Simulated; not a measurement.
# The complex V_Br-H2 in KBr (Fm-3m) at charge −1, part 3 of 3

How does the lattice of KBr (Fm-3m) respond to V_Br-H2 at charge −1, and which states lie at the filling edge? The model is a cell of 54 host atoms with 1 Br taken out and 2 H put in.

Plane-wave PAW DFT, PBEsol and r2SCAN; relaxation and single points of a defect supercell at fixed charge in a uniform background.

So far. Step 2 (Relaxation, PBEsol): After 60 cycles the residual stands at 0.013, against 0.077 at cycle 31 and a least value of 0.0022. The cap of 60 cycles in the input ended the loop. Step 3 (Relaxing the atoms): Neighbours of the added atoms: H54: K28 2.50, K46 2.50, K44 2.65 Å; H55: K50 2.50, K32 2.50, K34 2.65 Å.

## 4. Single point on the relaxed structure

Level of this step: plane-wave PAW DFT, PBEsol; single point of a charged defect supercell on the structure relaxed with PBEsol; PAW set soft_1.

The relaxed structure is kept and the sampling changed to a 2×2×2 shifted mesh. This run also reports how far each state near the gap is spread.

The sampling is now a 2×2×2 shifted mesh.

qm1.point/input.yaml reads:

```yaml
crystal:
  checkpoint: "../qm1.relax_smeared.run"
  host: checkpoint
total_charge: -1
basis:
  ecutwfc: 420
  xc_grid: 2
hamiltonian:
  xc: pbesol
  pseudopotentials: { kind: paw, paw: { folder: soft_1 }, xc_functional: pbe }
kpoints:
  mp_grid: { grid: [2, 2, 2], shift: [0.5, 0.5, 0.5] }
scf:
  occupations: { method: fermi_dirac, width: 0.01 }
  max_iter: 60
output:
  forces: true
  eigenvalues: true
  charged_corrections:
    epsilon: 2.62
    static_epsilon: 5.31
    defect_position: [0.5, 0.5, 0.5]
  eigenstates: { localisation: true }
  populations: true
  band_densities: [{ bands: [v1, v1] }, { bands: [c1, c1] }]
  write_density: true
  write_potential: true
  volumetric_format: npy
checkpoint:
  read: "../qm1.relax_smeared.run"
  write: "../qm1.point.run"
  compress: false
  write_wavefunctions: false
  write_every: 100000
```

Command:

```bash
> dft run input.yaml --threads 4 --pin off --max-ram 15073MiB --backend cpu --events-out ev --progress --plain --runs-dir out
```

Numbers of over 12 decimals in the logs are rounded to 6 here.

The log of the run:

```text
[...]
crystal.checkpoint: the structure is that of <dir>, a `relax` run, at its step 10: its result, under pbesol at a charge of -1 e; 55 atoms read, 0 with a starting moment; crystal.structure_sha256 for this input is
[...]
Crystal: 55 atoms, lattice volume = 1896.768 Å³
Basis set: ecut = 420 eV, 37117 PW (Γ), exchange–correlation on 192×192×192 points (8 copies of the dense FFT grid, shifted against one another)
Bands: 269, of which v1, the nominal top of the filled ones, is band 214 counted from 1 (213 counted from 0)
Symmetry: 1 space group operations
[...]
k-points: 4 of 8 (time reversal used)
[...]
Stability of the state it starts from, as read at its close in the unpolarized treatment: not read negative (Ritz values of 1 − χ₀K, real part plus size of imaginary part, from 0.98 to 1.8, by its mixing steps under no symmetry)
[...]
iter 1 solved again at ethr=5.81e-8 eV; its pass at ethr=3.10e-3 eV (dr2=2.49e-4 eV) is discarded
[...]
SCF iter   4: F=-112197.903833 eV  HF=-112197.903833 eV  |F-HF|=1.29e-7  |Δ(HF+E_count)|=   5.08e-6  Δρ=1.61e-6  dr2=7.63e-8  ethr=2.34e-11  ⟨swp⟩=26.2  Hψ=9947  notcnv=0
SCF 1 converged in 4 iterations: F = -112197.903833 eV  dr2 = 7.63e-8
[...]
SCF converged after 4 iterations
Free energy (F): -112197.903833 eV
[...]
Internal energy: -112197.903833 eV  (E = F + TS)
E sigma→0 (E₀):  -112197.903833 eV
Fermi energy:    4.555164 eV
[...]
--- Forces (eV/Å), atoms counted from 1 ---
  atom   1  K      0.00041530    -0.00015497    -0.00005851
  atom   2  Br     0.00152475    -0.00094254    -0.00169561
  [... 7 atoms left out ...]
  atom  10  Br     0.00019079    -0.00047862    -0.00059870
  [... 17 atoms left out ...]
  atom  28  K      0.00110306     0.00422253     0.00069894
  [... 3 atoms left out ...]
  atom  32  K      0.00027558     0.00040344     0.00355601
  [... 1 atom left out ...]
  atom  34  K      0.00334054    -0.00012332     0.00048302
  [... 9 atoms left out ...]
  atom  44  K     -0.00350343    -0.00190340    -0.00146663
  atom  45  Br     0.00037713     0.00037769     0.00020815
  atom  46  K     -0.00058122    -0.00104505    -0.00398531
  [... 3 atoms left out ...]
  atom  50  K     -0.00125502    -0.00365482    -0.00221827
  [... 3 atoms left out ...]
  atom  54  H      0.00236972    -0.00490653     0.00497752
  atom  55  H     -0.00189018     0.00305320    -0.00423781
  max |Σ_I F_I| component: 7.64e-7 eV/Å
--- Charged-cell corrections in eV (Makov–Payne, q = -1.000 e, ε = 2.620 of the electrons, 5.310 with the ions) ---
[...]
E_corr1          = +0.641193  (monopole, q²α_M/2εL)
  F Makov-Payne    = n/a  (the rows are of the electrons' constant alone; dft place-levels tells what screens the charge)
[...]
--- Band table (eV) ---
[...]
[... further k-points left out ...]
--- Löwdin populations: 55 sites ---
  site symbol       q [e]
     0      K      8.2925
     1     Br      7.6661
  [... 7 atoms left out ...]
     9     Br      7.6661
  [... 17 atoms left out ...]
    27      K      8.3122
  [... 3 atoms left out ...]
    31      K      8.3121
  [... 1 atom left out ...]
    33      K      8.3098
  [... 9 atoms left out ...]
    43      K      8.3098
    44     Br      7.6661
    45      K      8.3121
  [... 3 atoms left out ...]
    49      K      8.3122
  [... 3 atoms left out ...]
    53      H      1.6110
    54      H      1.6110
  spilling = 0.003680 (of n_electrons = 428.000000)
--- Band densities, each state counted as filled ---
  window                                       electrons  max residual (eV)  cut levels
  bands: [v1, v1]                               2.000000             2.3e-9           0
  bands: [c1, c1]                               2.000000             2.2e-4           0
```

Wall time 2.6 min (4 threads of Arm Neoverse V1, shared host); peak memory 8.2 GiB; 10 min of CPU time.

Under PBEsol at a 2×2×2 shifted mesh the largest force component on this structure is 0.00 eV/Å.

From eigenstates.tsv, first k-point; energies on the run's zero. The participation number counts the atoms that a state is spread over, of 55; bands count from 0.

```
spin  band  energy (eV)  occupation  participation  largest share on  share
both   208        0.904        2.00           15.6              Br37   0.15
both   209        0.921        2.00           17.6              Br24   0.10
both   210        1.007        2.00           12.7              Br37   0.15
both   211        1.007        2.00           11.0              Br24   0.18
both   212        2.596        2.00            3.2               H55   0.40
both   213        3.503        2.00            3.0               H54   0.41
both   214        5.602        0.00           52.7               K11   0.03
both   215        6.590        0.00           53.0              Br45   0.03
both   216        6.898        0.00           37.5               K34   0.05
both   217        6.974        0.00           52.4                K1   0.03
both   218        7.002        0.00           49.0               K11   0.03
```

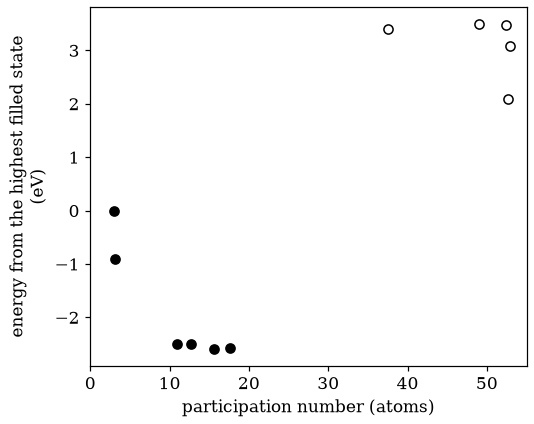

States next to the filling edge at the first k-point: energy against spread. Filled marks are occupied, open marks empty.

Under PBEsol at the first k-point of a 2×2×2 shifted mesh, the highest filled state is spread over 3 of 55 atoms, and the lowest empty one, 2.10 eV above it, is spread over 53 of 55 atoms.

Valence electrons by atom (Löwdin), nearest atoms first, with the excess over far atoms of the same element, which can also hold differences between inequivalent host sites (the log counts sites from 0):

```
atom  distance from the centre (Å)  electrons  excess
 H55                          1.42      1.611       -
 H54                          1.42      1.611       -
 K34                          2.24      8.310   0.024
 K44                          2.25      8.310   0.024
 K32                          3.33      8.312   0.026
 K28                          3.33      8.312   0.026
 K46                          3.38      8.312   0.026
 K50                          3.38      8.312   0.026
```

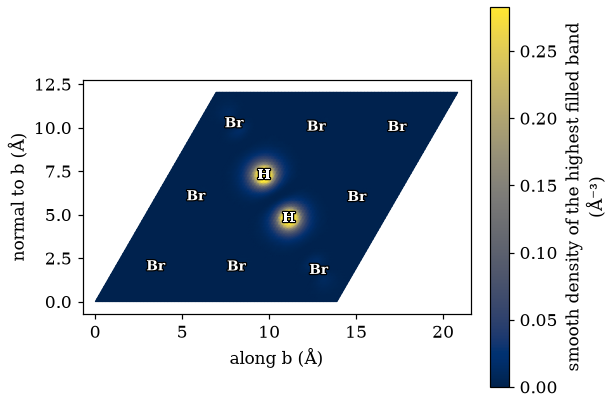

Smooth density of the highest filled band in the bc plane at fractional x = 0.500, through the centre, with atoms of Br and H within 0.45 Å of it.

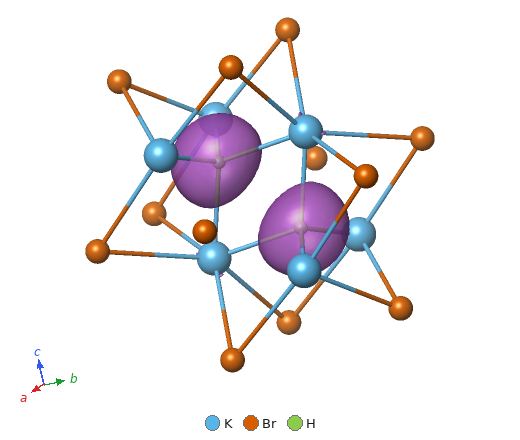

Surface of smooth density of the highest filled band = 0.024 Å⁻³, which holds about 70 % of the integral of its size. Atoms within 5.5 Å of the centre are drawn. Bonds to atoms that aren't drawn are left out.

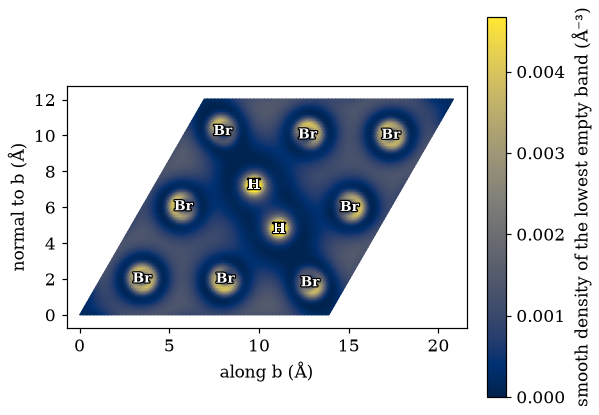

Smooth density of the lowest empty band in the bc plane at fractional x = 0.500, through the centre, with atoms of Br and H within 0.45 Å of it.

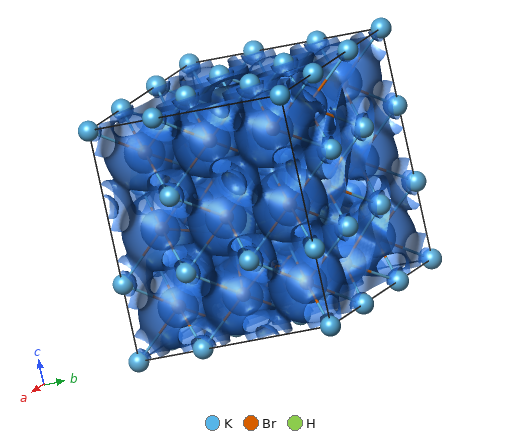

Surface of smooth density of the lowest empty band = 0.0011 Å⁻³, which holds about 70 % of the integral of its size. Bonds to atoms that aren't drawn are left out.

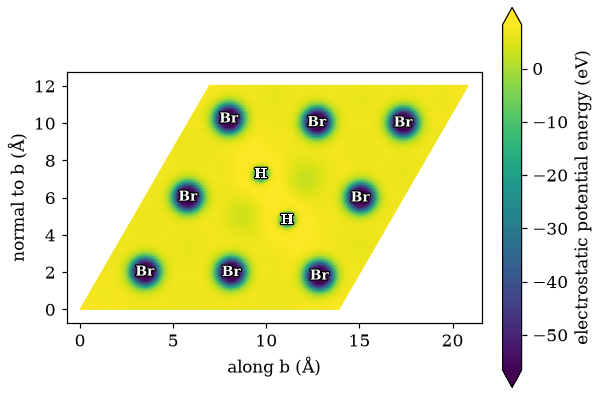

Electrostatic potential energy in the bc plane at fractional x = 0.500, through the centre, with atoms of Br and H within 0.45 Å of it. With pseudopotentials it is smooth inside the atoms' cores, unlike the true potential.

## 5. Single point, r2SCAN

r2SCAN on the same structure is run to see how far the result rests on the functional, though not on the errors that semilocal functionals share; the sampling changes too, to one point at (¼, ¼, ¼), so differences hold both changes. This run also reports how far each state near the gap is spread.

The sampling is now one point at (¼, ¼, ¼).

qm1.r2scan/input.yaml reads:

```yaml
crystal:
  checkpoint: "../qm1.relax_smeared.run"
  host: checkpoint
total_charge: -1
basis:
  ecutwfc: 500
  xc_grid: 2
hamiltonian:
  xc: r2scan
  pseudopotentials: { kind: paw, paw: { folder: soft_1 } }
kpoints:
  mp_grid: { grid: [1, 1, 1], shift: [0.25, 0.25, 0.25] }
scf:
  occupations: { method: fermi_dirac, width: 0.01 }
  max_iter: 60
output:
  forces: true
  eigenvalues: true
  charged_corrections:
    epsilon: 2.62
    static_epsilon: 5.31
    defect_position: [0.5, 0.5, 0.5]
  eigenstates: { localisation: true }
  populations: true
  band_densities: [{ bands: [v1, v1] }, { bands: [c1, c1] }]
  write_density: true
  write_potential: true
  volumetric_format: npy
  elf: true
checkpoint:
  write: "../qm1.r2scan.run"
  compress: false
  write_wavefunctions: false
  write_every: 100000
```

The log of the run:

```text
[...]
Crystal: 55 atoms, lattice volume = 1896.768 Å³
Basis set: ecut = 500 eV, 48119 PW (Γ), exchange–correlation on 216×216×216 points (8 copies of the dense FFT grid, shifted against one another)
Bands: 269, of which v1, the nominal top of the filled ones, is band 214 counted from 1 (213 counted from 0)
Symmetry: 1 space group operations
[...]
k-points: 1
[...]
SCF iter   1: F=—  HF=-114411.258936 eV  |F-HF|=—  |Δ(HF+E_count)|=         —  Δρ=3.50e-2  dr2=4.69e1  dr2_τ=9.78e-1  ethr=3.10e-3  ⟨swp⟩=8.0  Hψ=1220  notcnv=0  defer=27
[...]
SCF iter   9: F=-114391.461795 eV  HF=-114391.461795 eV  |F-HF|=1.27e-9  |Δ(HF+E_count)|=   1.90e-7  Δρ=9.60e-7  dr2=2.50e-8  dr2_τ=2.12e-9  ethr=2.34e-11  ⟨swp⟩=26.0  Hψ=2719  notcnv=0
SCF 1 converged in 9 iterations: F = -114391.461795 eV  dr2 = 2.50e-8
[...]
SCF converged after 9 iterations
[...]
atom  55  H     -0.00207811     0.00193207    -0.00301474
  max |Σ_I F_I| component: 2.29e-3 eV/Å
[...]
E_corr1          = +0.641193  (monopole, q²α_M/2εL)
[...]
--- Band table (eV) ---
[...]
--- Löwdin populations: 55 sites ---
  site symbol       q [e]
     0      K      8.2758
     1     Br      7.6894
  [... 7 atoms left out ...]
     9     Br      7.6890
  [... 17 atoms left out ...]
    27      K      8.2908
  [... 3 atoms left out ...]
    31      K      8.2908
  [... 1 atom left out ...]
    33      K      8.2868
  [... 9 atoms left out ...]
    43      K      8.2868
    44     Br      7.6890
    45      K      8.2908
  [... 3 atoms left out ...]
    49      K      8.2909
  [... 3 atoms left out ...]
    53      H      1.6552
    54      H      1.6552
  spilling = 0.003155 (of n_electrons = 428.000000)
--- Band densities, each state counted as filled ---
  window                                       electrons  max residual (eV)  cut levels
  bands: [v1, v1]                               2.000000             1.1e-9           0
  bands: [c1, c1]                               2.000000             4.0e-4           0
[key lines of the parts left out:]
Free energy (F): -114391.461795 eV
Fermi energy:    4.716663 eV
```

The job ended after 77 s (4 threads; peak memory 4.1 GiB).

Under r2SCAN at one point at (¼, ¼, ¼) the largest force component on this structure is 0.04 eV/Å.

Under r2SCAN at one point at (¼, ¼, ¼), the highest filled state is spread over 3 of 55 atoms, and the lowest empty one, 2.72 eV above it, is spread over 53 of 55 atoms.

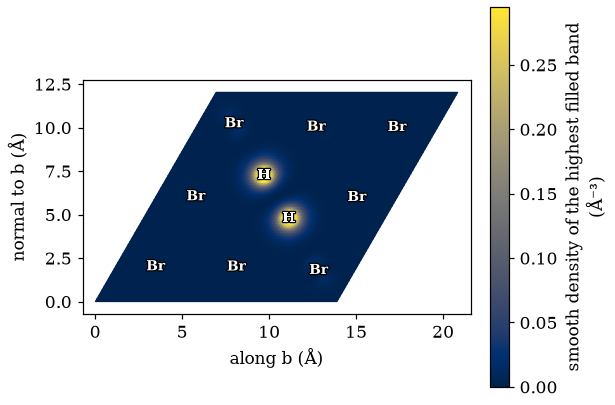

Smooth density of the highest filled band in the bc plane at fractional x = 0.500, through the centre, with atoms of Br and H within 0.45 Å of it.

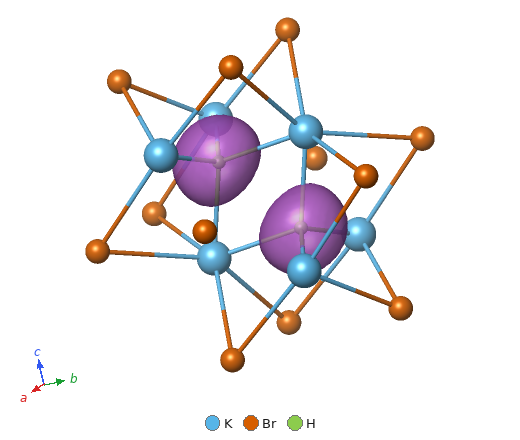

Surface of smooth density of the highest filled band = 0.027 Å⁻³, which holds about 70 % of the integral of its size. Atoms within 5.5 Å of the centre are drawn. Bonds to atoms that aren't drawn are left out.

From the caveats of place-levels on the PBEsol run of this state at a 2×2×2 shifted mesh, each cut to its opening words:

- charge −1: its alignment with the host at atomic sites is doubtful: the cell is too small to show whether the defect's potential has decayed: take a larger one

## 6. Summary of results

| Quantity | Value |
| --- | --- |
| charge | −1 |
| total moment | none, the run has no spin polarisation |
| energy gained in the first finished relaxation of this state as set up | 4.33 eV, from the start as set up |
| largest displacement from the places given at the start (PBEsol) | 1.12 Å |
| atoms nearest to the centre (PBEsol) | H 1.42, H 1.42, K 2.24, K 2.25, K 3.33, K 3.33, K 3.38, K 3.38 Å |
| correction by place-levels, image charge and alignment (PBEsol) | 0.41 eV |
| highest filled state at the first k-point (PBEsol, 2×2×2 shifted mesh) | spread over 3 of 55 atoms |
| lowest empty state at the first k-point (PBEsol, 2×2×2 shifted mesh) | 2.10 eV above it, spread over 53 of 55 atoms |
| highest filled state at the first k-point (r2SCAN, one point at (¼, ¼, ¼)) | spread over 3 of 55 atoms |
| lowest empty state at the first k-point (r2SCAN, one point at (¼, ¼, ¼)) | 2.72 eV above it, spread over 53 of 55 atoms |

What this shows: At charge −1 the cell relaxes by 4.33 eV from its start (a figure that depends in part on that start) in its first finished relaxation; after the last one (PBEsol) atoms stand up to 1.12 Å from the places given at the start; at the first k-point (PBEsol, 2×2×2 shifted mesh) the highest filled state is spread over 3 of 55 atoms and the lowest empty one lies 2.10 eV above it. place-levels (PBEsol) holds charge −1 at 0 μB (lowest) and 2 μB (1.39 eV over the lowest), and puts (0/−1) at 4.01 eV above the valence top, with a gap of 4.34 eV. The energy fell by 4.329 eV from the randomly displaced start; against the sites as typed, H54 ends farthest off, by 1.12 Å, once the mean shift is taken out. Against a neutral run at the same places, place-levels reads the difference in charge as narrow (1.63 Å where it is widest against the cell, wide from 1.96 Å); the carrier so read can be that of either run. Fixed occupations did not converge here, and a width of 0.01 eV did. What this leaves open (PBEsol results): PBEsol makes the gap too small and tends to spread out bound carriers.

[Logs are printed without paths, hosts, clocks, repeated set-up lines and the standing remarks that a program may print on its own settings, such as how far it seeks lower states.]

[Hosts, paths, dates, database ids (printed as entryN), source tags and the programs' standing remarks are cut or masked in the printed files.]

[A defect's name tells the site on which it was built; relaxed atoms can leave that site.]

[For some hosts the program warned that the k-mesh of the response run may be too coarse for force constants and the static dielectric constant; such warnings are not shown here.]
